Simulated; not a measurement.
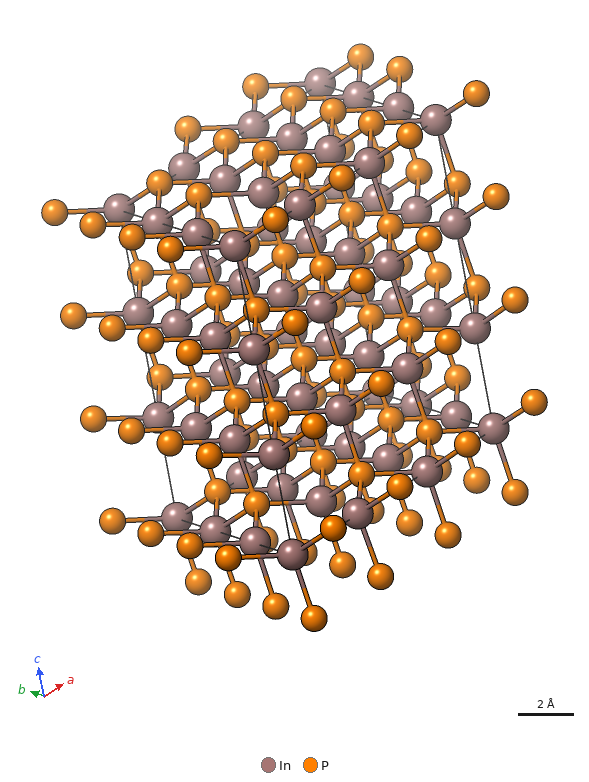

Fig. 1: The structure as given in the input (ball-and-stick view of the cell of the calculation, seen slightly off an axis; bonded neighbours outside the cell are drawn too). An atom can appear more than once, as a periodic image.

**Single-point calculation of In$_{27}$P$_{26}$ (charge +2) (part 1 of 2)**

System: In$_{27}$P$_{26}$ (defect cell, 53 atoms in the cell, total charge +2).
Method: DFT PBE, scalar-relativistic, plane waves, PAW, spin-polarised.

The structure derives from an entry of the Crystallography Open Database.

Input:
```yaml
crystal:
  lattice:
    - [0.0, 8.7915, 8.7915]
    - [8.7915, 0.0, 8.7915]
    - [8.7915, 8.7915, 0.0]
  atoms:
    - { symbol: In, position: [0.0017069319, 0.0022703307, 0.0014637948], spin: 0.2 }
    - { symbol: In, position: [0.0023665048, 0.0025699993, 0.3261869583], spin: 0.2 }
    - { symbol: In, position: [-0.0011079241, -0.0009568065, 0.6675751775] }
    - { symbol: In, position: [0.0021149017, 0.3269322794, 0.0020356495], spin: 0.2 }
    - { symbol: In, position: [-0.0008379352, 0.3340950318, 0.333886956] }
    - { symbol: In, position: [-0.0008890208, 0.3342352176, 0.6659676348] }
    - { symbol: In, position: [-0.0010388746, 0.6676926388, -0.0011611429] }
    - { symbol: In, position: [-0.0009114922, 0.6664087329, 0.3338593121] }
    - { symbol: In, position: [-0.0010886783, 0.6678366624, 0.667573923] }
    - { symbol: In, position: [0.3260103502, 0.0026787281, 0.0022614774], spin: 0.2 }
    - { symbol: In, position: [0.3339651845, -0.0006771023, 0.3339068982] }
    - { symbol: In, position: [0.3341298303, -0.0007567461, 0.6660595474] }
    - { symbol: In, position: [0.3339933724, 0.3339798705, -0.0008682241] }
    - { symbol: In, position: [0.3333373239, 0.3333902098, 0.3333008192] }
    - { symbol: In, position: [0.3339333673, 0.3340555022, 0.6660660433] }
    - { symbol: In, position: [0.3339749132, 0.6663626071, -0.0009381678] }
    - { symbol: In, position: [0.3339203449, 0.666348645, 0.3338000699] }
    - { symbol: In, position: [0.3341737018, 0.6664405367, 0.6662516593] }
    - { symbol: In, position: [0.6676114668, -0.0009758583, -0.0011261572] }
    - { symbol: In, position: [0.666157622, -0.000776136, 0.3340792351] }
    - { symbol: In, position: [0.6676416887, -0.000919883, 0.6676788189] }
    - { symbol: In, position: [0.6660752732, 0.33414553, -0.0009451453] }
    - { symbol: In, position: [0.6661341065, 0.3340442775, 0.333900715] }
    - { symbol: In, position: [0.6663010804, 0.3343354395, 0.666251571] }
    - { symbol: In, position: [0.6676596546, 0.6677990147, -0.0011515643] }
    - { symbol: In, position: [0.6662840569, 0.666461697, 0.3340966506] }
    - { symbol: In, position: [0.6663358968, 0.6664171426, 0.6663213062] }
    - { symbol: P, position: [0.0833060193, 0.0834401626, 0.4145380456] }
    - { symbol: P, position: [0.0834617794, 0.0835731785, 0.7515771949] }
    - { symbol: P, position: [0.0833158259, 0.4146340007, 0.0832215386] }
    - { symbol: P, position: [0.0834902506, 0.4168394041, 0.4163941317] }
    - { symbol: P, position: [0.0832929929, 0.4147029012, 0.7519365406] }
    - { symbol: P, position: [0.0832785988, 0.7522413337, 0.0831746865] }
    - { symbol: P, position: [0.0832422518, 0.7523584576, 0.4144224434] }
    - { symbol: P, position: [0.0840147007, 0.749844689, 0.7496477524] }
    - { symbol: P, position: [0.4145601043, 0.0833352266, 0.0832536967] }
    - { symbol: P, position: [0.4166430181, 0.0835775862, 0.4165387996] }
    - { symbol: P, position: [0.414532696, 0.0834190985, 0.7520824109] }
    - { symbol: P, position: [0.4164980111, 0.416759952, 0.0834467947] }
    - { symbol: P, position: [0.4165722892, 0.4167692492, 0.4164982042] }
    - { symbol: P, position: [0.4167191208, 0.4168563773, 0.7498124449] }
    - { symbol: P, position: [0.4144963493, 0.7524142854, 0.0831422231] }
    - { symbol: P, position: [0.4167098499, 0.7499978504, 0.4166815881] }
    - { symbol: P, position: [0.41676538, 0.7499249503, 0.7497766158] }
    - { symbol: P, position: [0.7517816614, 0.083484264, 0.0833970808] }
    - { symbol: P, position: [0.7521648547, 0.0834037157, 0.4145074096] }
    - { symbol: P, position: [0.7497080245, 0.084178849, 0.7496927416] }
    - { symbol: P, position: [0.7520101809, 0.4146510184, 0.083250329] }
    - { symbol: P, position: [0.749849122, 0.4168928136, 0.4166569293] }
    - { symbol: P, position: [0.7498325958, 0.4168458569, 0.7497825206] }
    - { symbol: P, position: [0.749750094, 0.7498150728, 0.0839400341] }
    - { symbol: P, position: [0.7497992518, 0.7499177674, 0.4167352415] }
    - { symbol: P, position: [0.7497079727, 0.7498645221, 0.7496500721] }
magnetization:
  spin_polarized: true
total_charge: 2
basis:
  ecutwfc: 420
  fft_grid_basis: typed
kpoints:
  mp_grid: { grid: [1, 1, 1] }
hamiltonian:
  xc: pbe
  pseudopotentials: { kind: paw }
scf:
  occupations: { method: gaussian, width: 0.05 }
output:
  forces: true
  stress: false
  eigenvalues: true
  bader: true
  write_density: true
  volumetric_format: npy
  populations: true
```

Run on 8 threads of Arm Neoverse V2, 24 GiB of memory available, shared host.

Launched with:
```bash
dft run input.yaml --threads 8 --pin off --max-ram 16384MiB --backend cpu --events-out ev --progress --plain --runs-dir out
```

What the program printed:
```
Engine: dft, aarch64-unknown-linux-gnu
Pseudopotentials: kind: paw
Pseudopotential: In, paw, valence charge 13, recommended cutoff 420 eV (normal), In.paw
Pseudopotential: P, paw, valence charge 5, recommended cutoff 420 eV (normal), P.paw
Functional definition: PBE
  parameter kappa = 0.804
  parameter beta = 0.06672455060314922
  exchange = pbe_x(kappa = kappa, mu = beta*pi^2/3)
  correlation = pbe_c(beta = beta)
Crystal: 53 atoms, lattice volume = 1358.998 Å³
Basis set: ecut = 420 eV, 26469 PW (Γ), exchange–correlation on 180×180×180 points (8 copies of the dense FFT grid, shifted against one another)
Bands: 293, of which v1, the nominal top of the filled ones, is band 240 counted from 1 (239 counted from 0)
Symmetry: 1 space group operations
Space group: P1 (ITA 1), of the structure as read, at distance tolerance 1.1e-4 Å
Magnetic group: BNS 1.1 (UNI 1), of the structure as read, at distance tolerance 1.1e-4 Å
k-points: 1
Non-local potential: In, projectors of the file, l = 0: 2, l = 1: 2, l = 2: 2, l = 3: 2
Non-local potential: P, projectors of the file, l = 0: 2, l = 1: 2, l = 2: 2
PAW form: soft (Blöchl's): semilocal exchange-correlation on the pseudo side does not see the compensation charge
PAW one-centre angular grid: In, 590 points (default); XC on 64 Gauss nodes
PAW one-centre angular grid: P, 110 points (default); XC on 64 Gauss nodes
Initial density: superposition of atomic densities (chi_scale 0.1, normalization cell)
Starting moments: Σ|m| = 0.8 μB on 4 of 53 sites
Initial wavefunctions: pseudopotential atomic-orbital guess
Functional: x = pbe(κ = 0.804, μ = 0.2195149727645171), c = pbe(β = 0.06672455060314922)
SCF iter   1: F=—  HF=-170816.889506 eV  |F-HF|=—  |Δ(HF+E_count)|=         —  Δρ=2.14e-2 (↑2.14e-2 ↓2.14e-2)  dr2=4.17e1  dr2_m=9.16e-2  M=0.045 μB ∫|m|=0.081 μB  β_m=0.30  ethr=3.10e-3  ⟨swp⟩=7.0  Hψ=2392  notcnv=0
preconditioner: auto → Resta (q_TF=auto, 2.293 Å⁻¹)  ε∞=3.9  [insulator: Δε(μ)=1.441 eV  Ē_g=12.901 eV  σ=0.050 eV  W_gap=0.83  n_scr=282 (ndim 8)  ℏωp=22.0 eV  f_vac=0.000  D(μ)=42.64/eV (n_scr^D=330)  ε∞_Penn≈3.9]
spin=Collinear: Resta preconditioning applied to the charge; magnetization (m = ρ↑ − ρ↓) channel mixes plain (no charge-response kernel on spin).
SCF iter   2: F=—  HF=-170809.364057 eV  |F-HF|=—  |Δ(HF+E_count)|=    7.53e0  Δρ=1.49e-2 (↑1.48e-2 ↓1.49e-2)  dr2=1.73e1  dr2_m=4.58e-2  M=0.035 μB ∫|m|=0.067 μB  β_m=0.30  ethr=3.10e-3  ⟨swp⟩=3.0  Hψ=778  notcnv=0  defer=90
SCF iter   3: F=—  HF=-170805.248917 eV  |F-HF|=—  |Δ(HF+E_count)|=    4.12e0  Δρ=5.44e-3 (↑5.10e-3 ↓5.44e-3)  dr2=1.33e0  dr2_m=2.28e-2  M=0.034 μB ∫|m|=0.060 μB  β_m=0.30  ethr=3.10e-3  ⟨swp⟩=4.0  Hψ=742  notcnv=0  defer=90
SCF iter   4: F=—  HF=-170805.270472 eV  |F-HF|=—  |Δ(HF+E_count)|=   2.16e-2  Δρ=1.86e-3 (↑1.86e-3 ↓1.58e-3)  dr2=1.17e-1  dr2_m=1.14e-2  M=0.029 μB ∫|m|=0.048 μB  β_m=0.30  ethr=2.77e-4  ⟨swp⟩=3.5  Hψ=1161  notcnv=0  defer=90
SCF iter   5: F=—  HF=-170805.306014 eV  |F-HF|=—  |Δ(HF+E_count)|=   3.55e-2  Δρ=1.30e-3 (↑1.30e-3 ↓1.09e-3)  dr2=5.25e-2  dr2_m=5.70e-3  M=0.025 μB ∫|m|=0.040 μB  β_m=0.30  ethr=2.44e-5  ⟨swp⟩=2.0  Hψ=498  notcnv=0  defer=90
SCF iter   6: F=—  HF=-170805.353241 eV  |F-HF|=—  |Δ(HF+E_count)|=   4.72e-2  Δρ=6.27e-4 (↑5.97e-4 ↓6.27e-4)  dr2=6.80e-3  dr2_m=2.86e-3  M=0.022 μB ∫|m|=0.034 μB  β_m=0.30  ethr=1.10e-5  ⟨swp⟩=2.0  Hψ=992  notcnv=0  defer=90
SCF iter   7: F=—  HF=-170805.361117 eV  |F-HF|=—  |Δ(HF+E_count)|=   7.88e-3  Δρ=3.76e-4 (↑3.36e-4 ↓3.76e-4)  dr2=7.32e-4  dr2_m=1.43e-3  M=0.020 μB ∫|m|=0.029 μB  β_m=0.30  ethr=1.42e-6  ⟨swp⟩=2.0  Hψ=706  notcnv=0  defer=90
Mixer restart at iter 7: flushing history
spin-set hold released at iteration 7 (site moments contracting): the magnetisation degrees of freedom join the quasi-Newton model from the next iteration; the mixer history was flushed
SCF iter   8: F=—  HF=-170805.361569 eV  |F-HF|=—  |Δ(HF+E_count)|=   4.52e-4  Δρ=2.61e-4 (↑2.40e-4 ↓2.61e-4)  dr2=3.67e-4  dr2_m=7.14e-4  M=0.018 μB ∫|m|=0.025 μB  β_m=0.64  ethr=1.53e-7  ⟨swp⟩=2.5  Hψ=789  notcnv=0  defer=90
SCF iter   9: F=—  HF=-170805.362457 eV  |F-HF|=—  |Δ(HF+E_count)|=   8.88e-4  Δρ=2.60e-5 (↑2.43e-5 ↓2.60e-5)  dr2=4.87e-5  dr2_m=1.78e-6  M=0.012 μB ∫|m|=0.014 μB  β_m=0.68  ethr=7.65e-8  ⟨swp⟩=2.0  Hψ=969  notcnv=0  defer=90
SCF iter  10: F=—  HF=-170805.363283 eV  |F-HF|=—  |Δ(HF+E_count)|=   8.26e-4  Δρ=1.21e-5 (↑1.20e-5 ↓1.21e-5)  dr2=1.16e-5  dr2_m=2.40e-7  M=0.010 μB ∫|m|=0.011 μB  β_m=0.84  ethr=1.02e-8  ⟨swp⟩=2.0  Hψ=812  notcnv=0  defer=90
SCF iter  11: F=—  HF=-170805.363317 eV  |F-HF|=—  |Δ(HF+E_count)|=   3.38e-5  Δρ=4.92e-6 (↑3.58e-6 ↓4.92e-6)  dr2=1.50e-6  dr2_m=4.98e-8  M=0.007 μB ∫|m|=0.007 μB  β_m=0.84  ethr=2.43e-9  ⟨swp⟩=2.5  Hψ=943  notcnv=0  defer=90
SCF iter  12: F=—  HF=-170805.363318 eV  |F-HF|=—  |Δ(HF+E_count)|=   1.72e-6  Δρ=1.51e-6 (↑1.35e-6 ↓1.51e-6)  dr2=1.05e-7  dr2_m=1.98e-8  M=0.005 μB ∫|m|=0.005 μB  β_m=0.90  ethr=3.12e-10  ⟨swp⟩=2.5  Hψ=989  notcnv=0  defer=90
SCF iter  13: F=-170805.363318 eV  HF=-170805.363318 eV  |F-HF|=1.45e-8  |Δ(HF+E_count)|=   3.40e-8  Δρ=9.87e-7 (↑9.09e-7 ↓9.87e-7)  dr2=4.26e-9  dr2_m=1.07e-8  M=0.004 μB ∫|m|=0.004 μB  ethr=2.09e-11  ⟨swp⟩=16.0  Hψ=2722  notcnv=0
SCF 1 converged in 13 iterations: F = -170805.363318 eV  dr2 = 4.26e-9
  greatest PAW one-centre occupation: 0.981 electrons in one spin orbital (limit 2), on the In atom at site 0 (counted from 0), in its partial waves of l = 2
```

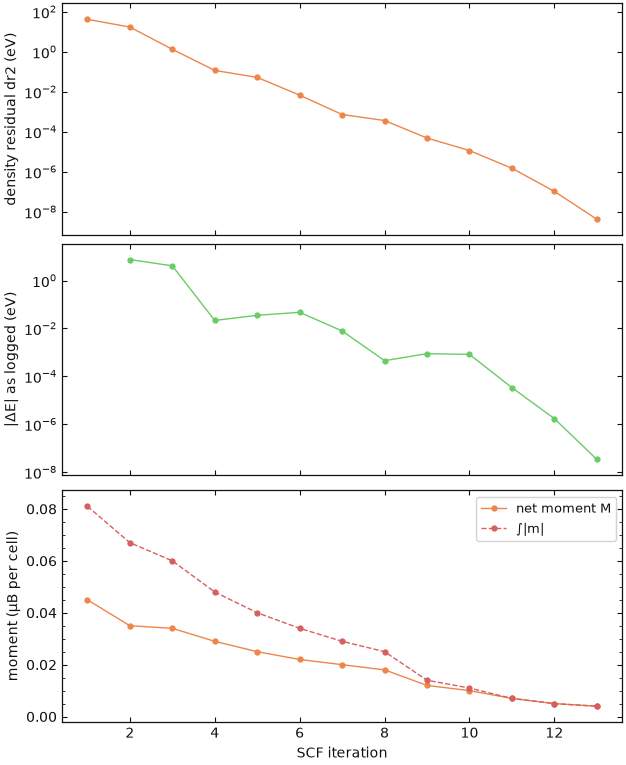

Fig. 2: Convergence of the self-consistent field: density residual dr2, size of the energy change and magnetic moment against the SCF iteration. The residual falls at every step. The net moment stays at 0.0 μB per cell, and ∫|m| falls to zero.

```
SCF converged after 13 iterations
Magnetization: 0.0038 μB (239.5019 up, 239.4981 down)
Absolute magnetization: 0.0042 μB (∫|ρ↑−ρ↓|, with the PAW one-centre terms)
Spin contamination: 0.0000 ħ² per cell (⟨S²⟩ above its minimum at these occupations)
Per-site moments (μB) at R_I (Å): [(4.9593880450876e-6, 1.046522025280624), (4.85098497774784e-6, 1.047783801222527), (6.569827002745314e-7, 1.0435025568192844), (4.83542675291958e-6, 1.0474266095974123), (6.5581732163069465e-6, 1.044005392394944), (6.505824144149781e-6, 1.0438619033030474), (6.792166013002608e-7, 1.0435288255737576), (6.530472647696742e-6, 1.0439039319378538), (6.731743326320808e-7, 1.0435061456695391), (4.833528795270953e-6, 1.0478761953865914), (6.5431770098563234e-6, 1.0440567942993504), (6.4932623461742115e-6, 1.04402782783515), (6.579309187403073e-6, 1.0440318545495488), (1.1110672670027312e-5, 1.0460888786583302), (6.549228475749843e-6, 1.0440894405463519), (6.544523726658437e-6, 1.0438875314046763), (6.5707081664765685e-6, 1.044034825701276), (6.939982190080879e-6, 1.0450822941871174), (6.67497741417314e-7, 1.0434909704812028), (6.49718898235099e-6, 1.0439759831817372), (6.633052301554766e-7, 1.0434798937772436), (6.5239635043685e-6, 1.0438356994207523), (6.55378721649933e-6, 1.0440336055612285), (6.916364604158358e-6, 1.0450943814523472), (6.853868890826251e-7, 1.0435593849468214), (6.944502070391988e-6, 1.0450770492010857), (6.887736330744523e-6, 1.0450833184321915), (6.307714239861306e-5, 1.047783801222527), (6.230957611827866e-5, 1.046522025280624), (6.318377840661944e-5, 1.0474266095974123), (9.692902457074322e-5, 1.0450890230475505), (6.314107907245721e-5, 1.047476266226892), (6.310971704255297e-5, 1.0471091769768561), (6.379528045913321e-5, 1.0479843063141163), (9.982921028397058e-5, 1.0435061456695391), (6.326709770297859e-5, 1.0479597190146785), (9.674968051323328e-5, 1.0448593454762127), (6.3237108780817e-5, 1.0478761953865914), (9.716000539953474e-5, 1.0451219359049448), (9.748343307582748e-5, 1.0450541733885106), (0.00014215625245531983, 1.0440318545495488), (6.393355179690886e-5, 1.0482273124612316), (0.00014256574829285375, 1.044034825701276), (0.00014202004123290015, 1.0438875314046763), (6.255956488381812e-5, 1.0466807176919513), (6.331828800874398e-5, 1.0479509801475644), (9.949131316107215e-5, 1.0434798937772436), (6.333026611295286e-5, 1.0474953342286233), (0.0001421652190952659, 1.044005392394944), (0.00014149890370308648, 1.0438356994207523), (0.00010002794836930921, 1.0435593849468214), (0.00014209408802873442, 1.0439039319378538), (0.00010002545978552093, 1.0435602161246165)]
Free energy (F): -170805.363318 eV
Harris-Foulkes:  -170805.363318 eV  (|F-HF|=1.45e-8)
Internal energy: -170805.310317 eV  (E = F + TS)
E sigma→0 (E₀):  -170805.336818 eV
Entropy (-TS):   -0.053001 eV (-1.000 meV/atom)
Fermi energy:    6.859564 eV
--- Per-component energies (eV) ---
  E_band       = -1472.893087
  E_kinetic    = 8394.955501
  E_local      = -37931.403864  (includes V_loc(G=0)·N_el)
  E_nonlocal   = 10801.845733
  E_hartree    = 14965.765387
  E_xc         = -7388.237904
  E_vxc        = -4231.840386  (∫ρ·V_xc dr)
  E_paw        = -127018.181654  (= ΣΔE_a)
  E_vpaw       = -8437.981700  (= ΣTr[D̂ρ^β])
  E_aug_tail   = 0.000794  (compensation charges beyond the density's cutoff)
  E_ewald      = -32630.054310
  E_smearing   = -0.053001  (= −TS)
  E_closure    = -0.000000  (closes the sum)
  E_deformation_potential = 25.767574  (in the stress; not in F)
  Σ components = -170805.363318   (vs F -170805.363318, Δ=0.00e0)
```

Time and hardware: the run behind this (53 atoms in its input) took 93 s of wall time on 8 threads of Arm Neoverse V2. The machine was shared, and the program was a development build.
